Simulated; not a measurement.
**Where V_P puts its levels in the gap of BP (F-43m)**

Charge states of V_P in BP (F-43m), set against the band edges. Model: a cell of 54 host atoms with 1 P taken out.

Method: place-levels on r2SCAN runs: charge-transition levels and formation energies with image-charge correction and potential alignment at the atomic sites.

### Step 1. Starting point

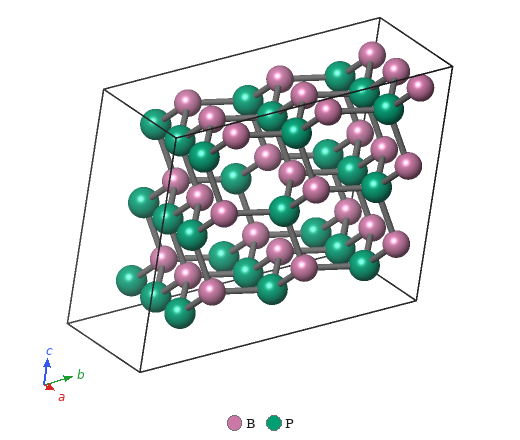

The cell as given, slightly off an axis (boron pink, phosphorus teal).

The cell holds 53 atoms: 27 B and 26 P. Cell: a = 9.623 Å, b = 9.623 Å, c = 9.623 Å, α = 60.0°, β = 60.0°, γ = 60.0°. It derives from BP (space group F-43m). Nearest the centre at fractional (0.250, 0.583, 0.583): B34 at 1.96 Å, B16 at 1.96 Å, B28 at 1.96 Å, B32 at 1.96 Å, P15 at 3.21 Å, P21 at 3.21 Å, P6 at 3.21 Å, P13 at 3.21 Å.

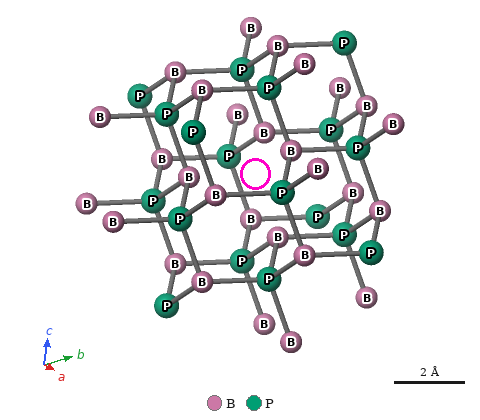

The atoms within 5 Å of the centre. A ring marks the centre wherever it is empty.

As a file:

```xyz
53
Lattice="0.0000 6.8048 6.8048 6.8048 0.0000 6.8048 6.8048 6.8048 0.0000" Properties=species:S:1:pos:R:3 pbc="T T T"
B     0.0000    0.0000    0.0000
P     3.4024    3.4024    3.4024
B     2.2683    2.2683    0.0000
P     5.6707    5.6707    3.4024
B     4.5365    4.5365    0.0000
P     7.9389    7.9389    3.4024
B     2.2683    0.0000    2.2683
P     5.6707    3.4024    5.6707
B     4.5365    2.2683    2.2683
B     6.8048    4.5365    2.2683
P    10.2072    7.9389    5.6707
B     4.5365    0.0000    4.5365
P     7.9389    3.4024    7.9389
B     6.8048    2.2683    4.5365
P    10.2072    5.6707    7.9389
B     9.0731    4.5365    4.5365
P    12.4755    7.9389    7.9389
B     0.0000    2.2683    2.2683
P     3.4024    5.6707    5.6707
B     2.2683    4.5365    2.2683
P     5.6707    7.9389    5.6707
B     4.5365    6.8048    2.2683
P     7.9389   10.2072    5.6707
B     2.2683    2.2683    4.5365
P     5.6707    5.6707    7.9389
B     4.5365    4.5365    4.5365
P     7.9389    7.9389    7.9389
B     6.8048    6.8048    4.5365
P    10.2072   10.2072    7.9389
B     4.5365    2.2683    6.8048
P     7.9389    5.6707   10.2072
B     6.8048    4.5365    6.8048
P    10.2072    7.9389   10.2072
B     9.0731    6.8048    6.8048
P    12.4755   10.2072   10.2072
B     0.0000    4.5365    4.5365
P     3.4024    7.9389    7.9389
B     2.2683    6.8048    4.5365
P     5.6707   10.2072    7.9389
B     4.5365    9.0731    4.5365
P     7.9389   12.4755    7.9389
B     2.2683    4.5365    6.8048
P     5.6707    7.9389   10.2072
B     4.5365    6.8048    6.8048
P     7.9389   10.2072   10.2072
B     6.8048    9.0731    6.8048
P    10.2072   12.4755   10.2072
B     4.5365    4.5365    9.0731
P     7.9389    7.9389   12.4755
B     6.8048    6.8048    9.0731
P    10.2072   10.2072   12.4755
B     9.0731    9.0731    9.0731
P    12.4755   12.4755   12.4755
```

Screening for the image-charge correction: ε∞ = 9.31, ε0 = 9.42, computed on the host (DFPT, PBEsol, on the r2SCAN cell), and a cell off the functional's own equilibrium shifts the ionic part.

The cell's shortest repeat is 9.6 Å.

### Step 2. What was run first

A transition level is the Fermi level at which two charge states cost the same, so each charge needs its own total energy, at its own relaxed structure.

Random displacements of about 0.05 Å break the site symmetry at the start, so that the relaxation can reach a distorted minimum if there is one. Forces are taken on a 2×2×2 shifted mesh. The cell holds 1 electron more than the neutral one, with a uniform background that keeps it neutral on the whole.

The sampling was tested on the host first: at the k-points planned (1x1x1 shifted 0.25 0.25 0.25) its energy lies 0.152 eV an atom from the dense-mesh value, so the final energies take a denser sampling.

One of the inputs; charge, spin and start change from state to state.

qm1.relax/input.yaml

```yaml
crystal:
  lattice:
    - [0.0, 2.26826757, 2.26826757]
    - [2.26826757, 0.0, 2.26826757]
    - [2.26826757, 2.26826757, 0.0]
  atoms:
    - { symbol: B, position: [0.0, 0.0, 0.0] }
    - { symbol: P, position: [0.75, 0.75, 0.75] }
  supercell: [3, 3, 3]
  defects: [{ vacancy: 9 }]
total_charge: -1
basis:
  ecutwfc: 500
  xc_grid: 2
hamiltonian:
  xc: r2scan
kpoints:
  mp_grid: { grid: [2, 2, 2], shift: [0.5, 0.5, 0.5] }
scf:
  occupations: { method: fixed }
  max_iter: 60
output:
  forces: true
  charged_corrections: { epsilon: 9.31, static_epsilon: 9.42 }
relax:
  f_tol: 0.02
  max_steps: 80
  random_displacement: { amplitude: 0.05, seed: 3613 }
checkpoint:
  write: "../qm1.relax.run"
  compress: false
  write_wavefunctions: true
  write_every: 100000
```

Command:

```console
> dft run input.yaml --threads 4 --pin off --max-ram 7536MiB --backend cpu --events-out ev --progress --plain --runs-dir out
```

The run of this state that the levels use, under r2SCAN:

qm1.point/input.yaml

```yaml
crystal:
  checkpoint: "../qm1.relax.run"
  host: checkpoint
total_charge: -1
basis:
  ecutwfc: 500
  xc_grid: 2
hamiltonian:
  xc: r2scan
kpoints:
  mp_grid: { grid: [2, 2, 2], shift: [0.5, 0.5, 0.5] }
scf:
  occupations: { method: fixed }
  max_iter: 60
output:
  forces: true
  eigenvalues: true
  charged_corrections:
    epsilon: 9.31
    static_epsilon: 9.42
    defect_position: [0.25, 0.583333, 0.583333]
  eigenstates: { localisation: true }
  populations: true
  band_densities: [{ bands: [v1, v1] }, { bands: [c1, c1] }]
  write_density: true
  write_potential: true
  volumetric_format: npy
checkpoint:
  read: "../qm1.relax.run"
  write: "../qm1.point.run"
  compress: false
  write_wavefunctions: false
  write_every: 100000
```

Relaxations under r2SCAN at a 2×2×2 shifted mesh; times on 4 threads of Arm Neoverse V2, shared host:

```csv
charge,moment (μB),occupations,outcome,steps,largest displacement against the far atoms (Å),time
−1,0,fixed,converged,7,0.19,2.3 min
0,1,fixed,converged,5,0.16,4.5 min
+1,0,fixed,converged,5,0.19,1.7 min
+2,1,fixed,converged,6,0.29,4.8 min
+3,0,fixed,converged,10,0.35,2.9 min
−1,2,fixed,converged,6,0.14,4.9 min
+3,2,fixed,converged,8,0.28,6.6 min
```

Single points under r2SCAN at a 2×2×2 shifted mesh; times on 4 threads of Arm Neoverse V2, shared host:

```csv
charge,moment (μB),occupations,outcome,time
−1,0,fixed,converged,21 s
0,1,fixed,converged,44 s
+1,0,fixed,converged,21 s
+2,1,fixed,converged,43 s
+3,0,fixed,converged,18 s
−1,2,fixed,converged,43 s
+3,2,fixed,converged,47 s
```

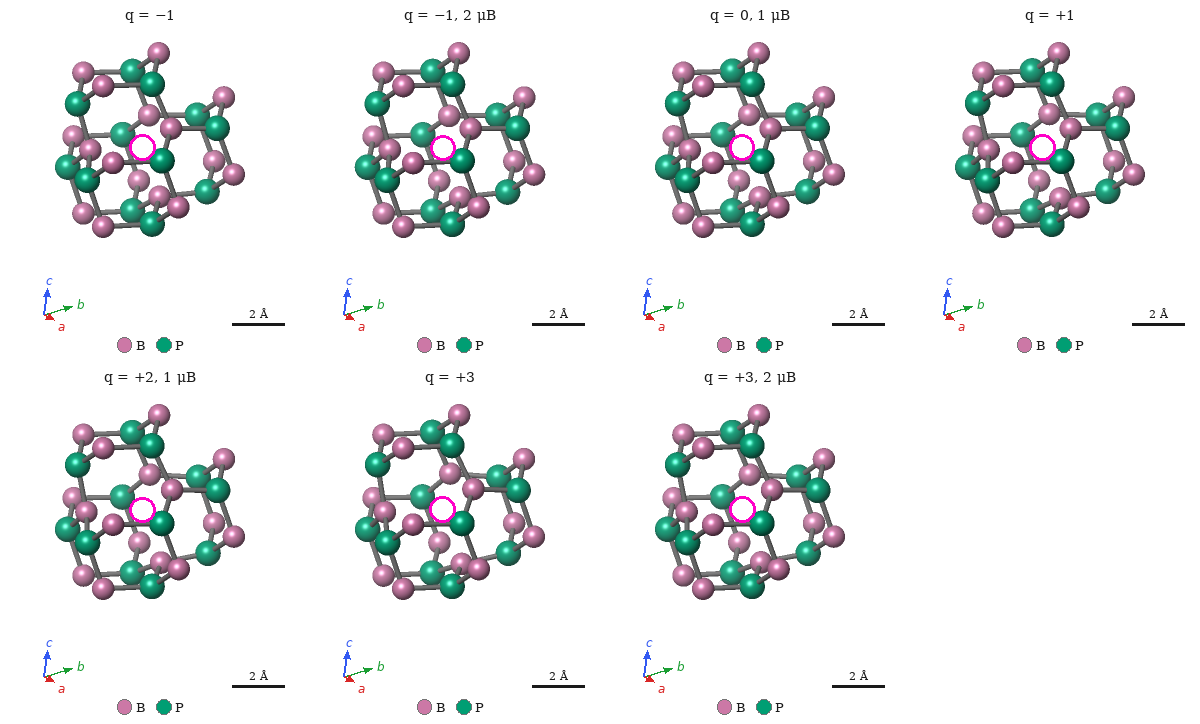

The structures near the centre after relaxation with r2SCAN, by charge. A ring marks the centre wherever it is empty.

Distances (Å) from the ideal centre to the nearest atoms after relaxation with r2SCAN:

```csv
charge,moment (μB),1.,2.,3.,4.,5.,6.
−1,0,B 2.08,B 2.08,B 2.09,B 2.15,P 3.17,P 3.17
−1,2,B 2.04,B 2.10,B 2.10,B 2.12,P 3.17,P 3.17
0,1,B 2.10,B 2.11,B 2.11,B 2.13,P 3.18,P 3.18
+1,0,B 2.14,B 2.15,B 2.16,B 2.16,P 3.19,P 3.19
+2,1,B 2.23,B 2.24,B 2.24,B 2.25,P 3.20,P 3.20
+3,0,B 2.31,B 2.31,B 2.31,B 2.32,P 3.21,P 3.21
+3,2,B 2.23,B 2.24,B 2.24,B 2.25,P 3.20,P 3.20
```

### Step 3. place-levels, r2SCAN

A charged cell interacts with its images and the background, and its potential has another zero than the host's. place-levels removes the first by a point-charge model, screened by the static dielectric constant since the ions have relaxed around the charge, and the second by comparing potentials at atoms far from the defect.

The host is a run of the defect-free crystal in the same cutoffs, grids and k-points, so that basis and sampling errors cancel in part in the differences. The host is run in a cell of 2 atoms on a matching mesh. Its band edges are searched through the zone by a band path, so the gap is smaller than, or equal to, that on the mesh. Chemical potentials are energies per atom of P (black phosphorus), run with the same functional and cutoff.

levels.point.yaml

```yaml
host:
  run: host.point.run
states: [qm1.point.run, q0_M1.point.run, qp1.point.run, qp2_M1.point.run, qp3.point.run, qm1_M2.point.run, qp3_M2.point.run]
geometry_from:
  qm1.point.run: qm1.relax.run
  q0_M1.point.run: q0_M1.relax.run
  qp1.point.run: qp1.relax.run
  qp2_M1.point.run: qp2_M1.relax.run
  qp3.point.run: qp3.relax.run
  qm1_M2.point.run: qm1_M2.relax.run
  qp3_M2.point.run: qp3_M2.relax.run
  host.point.run: host.relax.run
chemical_potentials:
  P:
    energy: -759.163824
    dataset: <sha256 of the dataset>
epsilon: 9.31
static_epsilon: 9.42
vertical:
  - { from: qm1.point.run, to: qm1.point_neutral.run }
  - { from: qp1.point.run, to: qp1.point_neutral.run }
  - { from: qp2_M1.point.run, to: qp2_M1.point_neutral.run }
  - { from: qp3.point.run, to: qp3.point_neutral.run }
  - { from: qm1_M2.point.run, to: qm1_M2.point_neutral.run }
  - { from: qp3_M2.point.run, to: qp3_M2.point_neutral.run }
```

Command:

```console
> dft place-levels levels.point.yaml -- --threads 4 --pin off --max-ram 7536MiB
```

Numbers of over 12 decimals in the logs are rounded to 6 here.

What it wrote:

```text
[... repeated set-up lines and file paths are left out, and long positions are rounded to six places ...]
(+3/+2) 0.031 eV beneath the valence edge (-1.272 eV without the band-filling correction), in the valence band; not on the lower envelope
(+2/+1) 0.167 eV beneath the valence edge (-0.805 eV without the band-filling correction), in the valence band; not on the lower envelope
(+1/0) 0.599 eV above the valence edge, 0.810 eV under the conduction edge
(0/-1) 1.407 eV above the valence edge, 0.001 eV under the conduction edge
(+3/+1) 0.099 eV beneath the valence edge (-1.038 eV without the band-filling correction), in the valence band: charges between them are lowest nowhere
formation energy of charge +3: +5.364 eV with the Fermi level at the valence edge
formation energy of charge +2: +5.333 eV with the Fermi level at the valence edge
formation energy of charge +1: +5.166 eV with the Fermi level at the valence edge
formation energy of charge 0: +5.765 eV with the Fermi level at the valence edge
formation energy of charge -1: +7.172 eV with the Fermi level at the valence edge
[...]
of states[5] (qm1_M2.point.run): it parts from the run at its places by a charge that spreads by about 1.5 Å along one vector (1.4 Å or more is wide), by its potential at epsilon 9.31, taken for that of held ions (one typed too small widens it), where the [...]
  of vertical[0].to (qm1.point_neutral.run): stability_check_not_made
  of vertical[1].to (qp1.point_neutral.run): stability_check_not_made
  of vertical[2].from (qp2_M1.point.run): stability_check_not_made; [...]
  of vertical[2].to (qp2_M1.point_neutral.run): stability_check_not_made
  of vertical[3].from (qp3.point.run): it parts from the run at its places by a charge that spreads by about 1.5 Å along one vector (1.4 Å or more is wide), by its potential at epsilon 9.31, taken for that of held ions (one typed too small widens it), where [...]
  of vertical[3].to (qp3.point_neutral.run): stability_check_not_made
  of vertical[4].from (qm1_M2.point.run): stability_check_not_made; [...]
  of vertical[4].to (qm1_M2.point_neutral.run): stability_check_not_made
  of vertical[5].from (qp3_M2.point.run): its moments are held at its close (magnetization.spin_locking), by a field of 0.080 eV a Bohr magneton, and its energy and levels are of the state that this holds: a run that lets them go can end lower; [...]
  of vertical[5].to (qp3_M2.point_neutral.run): stability_check_not_made
```

Wall time 0.65 s (4 threads of Arm Neoverse V2, shared host).

Levels between the charges placed, in eV above the valence top:

```csv
,gap (eV),(+3/+2),(+2/+1),(+1/0),(0/−1)
r2SCAN,1.41,-0.03,-0.17,0.60,1.41
```

Corrections by state:

```csv
charge,moment (μB),image terms and alignment (eV),band filling (eV),ε used,"over the lowest of its charge, as the program ranks them, band filling apart (eV)"
+3,0.0,0.467,-1.879,9.42,0.000
+2,1.0,-0.073,-0.638,9.42,0.000
+1,0.0,-0.226,-,9.42,0.000
0,1.0,0.000,-,-,0.000
−1,0.0,0.636,-,9.42,0.000
+3,2.0,0.282,-,9.42,0.082
−1,2.0,0.620,-,9.42,0.059
```

The charged structures listed were also run neutral, and place-levels reads from each pair, by the potential or the spins, how wide the charge is by which they differ; that can be the carrier of either run.

```csv
charge,rms radius (Å),spread where it is widest against the cell (Å),wide from (Å),reading
+3,2.5,1.48,1.36,wide
+2,2.4,1.41,1.36,wide
+1,2.2,1.25,1.36,narrow
−1,2.3,1.35,1.36,narrow
```

The neutral runs of these pairs need not share the spin of the lowest neutral state, and very wide values only mean spread over the cell.

From the program's caveats on the states, each cut to its opening words:

- charge +3, −1 (2 μB): it parts from the run at its places by a charge that spreads by about 1.5 Å along one vector (1.4 Å or more is wide), by its potential at epsilon 9.31, taken [...]
- charge +3: a band-filling correction moves a carrier to the host's band edge, which changes its energy by -1.879 eV
- charge +3: its alignment with the host at atomic sites is doubtful: the mean over the far sites moves by -0.2751 eV from their farther parts to their nearer, more than [...]
- charge +2 (1 μB): it parts from the run at its places by a charge that spreads by about 1.4 Å along one vector (1.4 Å or more is wide), by its potential at epsilon 9.31, taken [...]
- charge +2 (1 μB): a band-filling correction moves a carrier to the host's band edge, which changes its energy by -0.638 eV
- charge +2 (1 μB): its alignment with the host at atomic sites is doubtful: the mean over the far sites moves by -0.2437 eV from their farther parts to their nearer, more than [...]
- charge +2 (1 μB), 0 (1 μB), +3 (2 μB), −1 (2 μB): flagged: stability check not made
- charge +1: its alignment with the host at atomic sites is doubtful: the mean over the far sites moves by -0.2165 eV from their farther parts to their nearer, more than [...]
- charge 0 (1 μB): its alignment with the host at atomic sites is doubtful: the mean over the far sites moves by -0.1008 eV from their farther parts to their nearer, more than [...]
- charge +3 (2 μB): it parts from the run at its places by a charge that spreads by about 1.9 Å along one vector (1.4 Å or more is wide), by its potential at epsilon 9.31, taken [...]
- charge +3 (2 μB): its alignment with the host at atomic sites is doubtful: the mean over the far sites moves by -0.1452 eV from their farther parts to their nearer, more than [...]
- charge +3 (2 μB): its moments are held at its close (magnetization.spin_locking), by a field of 0.080 eV a Bohr magneton, and its energy and levels are of the state that this [...]
- charge −1 (2 μB): its alignment with the host at atomic sites is doubtful: the mean over the far sites moves by +0.0511 eV from their farther parts to their nearer, more than [...]

The host's formation energy from the elements is -0.485 eV per atom; it sets how far the chemical potentials can move.

Limit set by the element alone; other compounds of these elements are not counted. Chemical potentials from the elements' reference states: B 0.00 eV, P -0.97 eV. Formation energy by charge state (B-rich; gap 1.41 eV):

```csv
charge,at valence top (eV),at conduction bottom (eV),correction included (eV)
+3,4.39,8.62,-1.41
+2,4.36,7.18,-0.71
+1,4.20,5.60,-0.23
0,4.79,4.79,0.00
−1,6.20,4.79,0.64
```

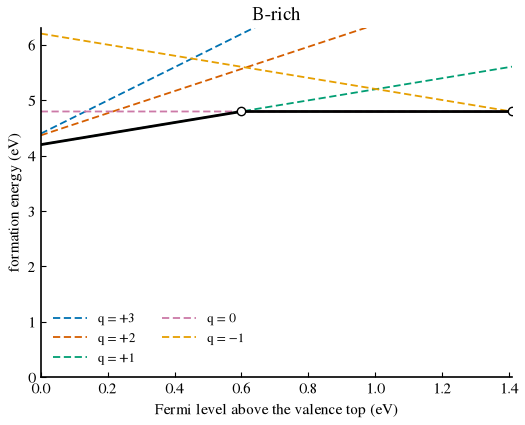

Formation energy against Fermi level; the thick line follows the lowest charge state and circles mark the transition levels.

Limit set by the element alone; other compounds of these elements are not counted. Chemical potentials from the elements' reference states: P 0.00 eV, B -0.97 eV. Formation energy by charge state (P-rich; gap 1.41 eV):

```csv
charge,at valence top (eV),at conduction bottom (eV),correction included (eV)
+3,5.36,9.59,-1.41
+2,5.33,8.15,-0.71
+1,5.17,6.57,-0.23
0,5.76,5.76,0.00
−1,7.17,5.76,0.64
```

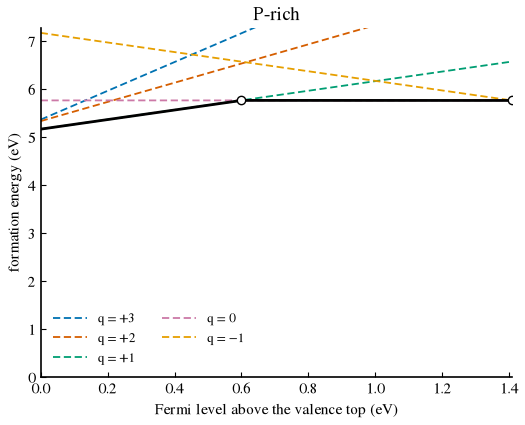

Formation energy against Fermi level; the thick line follows the lowest charge state and circles mark the transition levels.

### Step 4. What came out

| Item | Value |
| --- | --- |
| gap of the host | 1.41 eV (r2SCAN) |
| level (plus 3/plus 2) | 0.03 eV below the valence top, not a change between lowest states (-1.27 eV above the valence top without the band-filling term) |
| level (plus 2/plus 1) | 0.17 eV below the valence top, not a change between lowest states (-0.80 eV above the valence top without the band-filling term) |
| level (plus 1/0) | 0.60 eV above the valence top |
| level (0/minus 1) | 1.41 eV above the valence top, at the conduction bottom |
| lowest of the charges placed, just above the valence top (0.02 eV) | +1 |
| lowest of the charges placed, just below the conduction bottom (0.02 eV) | 0 |
| lowest formation energy at mid-gap of the charges run, B-rich | 4.79 eV |
| lowest formation energy at mid-gap of the charges run, P-rich | 5.76 eV |

**Reading.** Of the charges placed (−1, 0, +1, +2 and +3), the lowest changes at 0.60 eV (+1/0) above the valence top, in a gap of 1.41 eV. (0/−1) lies 0.00 eV from a band edge, less than the doubt on such levels. States placed: +3 at 0 μB and 2 μB; +2 at 1 μB; +1 at 0 μB; 0 at 1 μB; −1 at 0 μB and 2 μB. Other spin states or structures, where not listed, weren't placed. The program finds carriers beyond a band edge of the host and adds a band-filling term at charge +2 (-0.64 eV) and +3 (-1.88 eV); steps to such a charge show no bound level, and a defect level inside a band would be read the same way. Levels were also placed, and are left out here, under PBEsol at 2x2x2 shifted 0.5 0.5 0.5, since its corrections are too large to trust. The program doubts the alignment of potentials for at least one state, a sign that the cell is small. Limits: r2SCAN makes the gap too small and tends to spread out bound carriers.

[Logs are printed without paths, hosts, clocks, repeated set-up lines and the standing remarks that a program may print on its own settings, such as how far it seeks lower states.]

[Hosts, paths, dates, database ids (printed as entryN), source tags and the programs' standing remarks are cut or masked in the printed files.]

[Where a table of states has a column of steps, it counts the stored structures, which are thinned; the runs took as many ionic steps or more.]

[A defect's name tells the site on which it was built; relaxed atoms can leave that site.]

[For some hosts the program warned that the k-mesh of the response run may be too coarse for force constants and the static dielectric constant; such warnings are not shown here.]
